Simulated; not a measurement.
# Which axis? Three views of EuPtGe₃

EuPtGe₃ (space group I4mm, No. 107); a = 4.402 Å and c = 9.866 Å. Cell and atoms were relaxed with LDA.

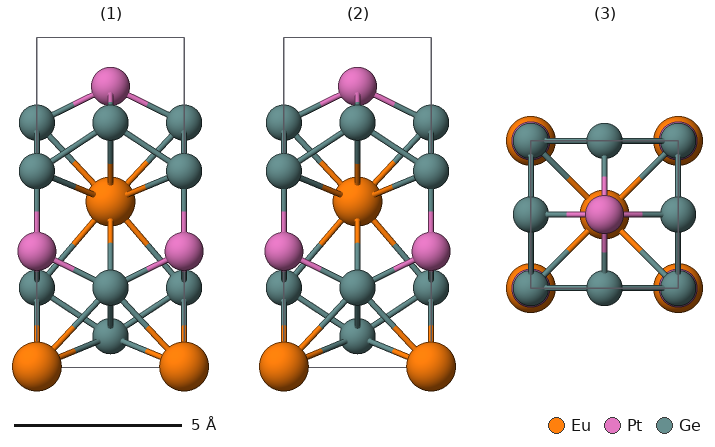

**Which panel looks down c?** Panel (3). Down c the outline of a tetragonal cell is a square, 4.40 Å on a side. The other two show rectangles of 4.40 by 9.87 Å.

Atoms that lie behind one another merge in such a view: the 23 balls drawn show at 15 places down a, 15 places down b and 9 places down c.

Run time: 4.7 min on 8 threads of Arm Neoverse N1, shared host (cell relaxation, LDA, spin-polarised, EuGe3Pt, 10 atoms, k-mesh 6×6×6, cutoff 420 eV).
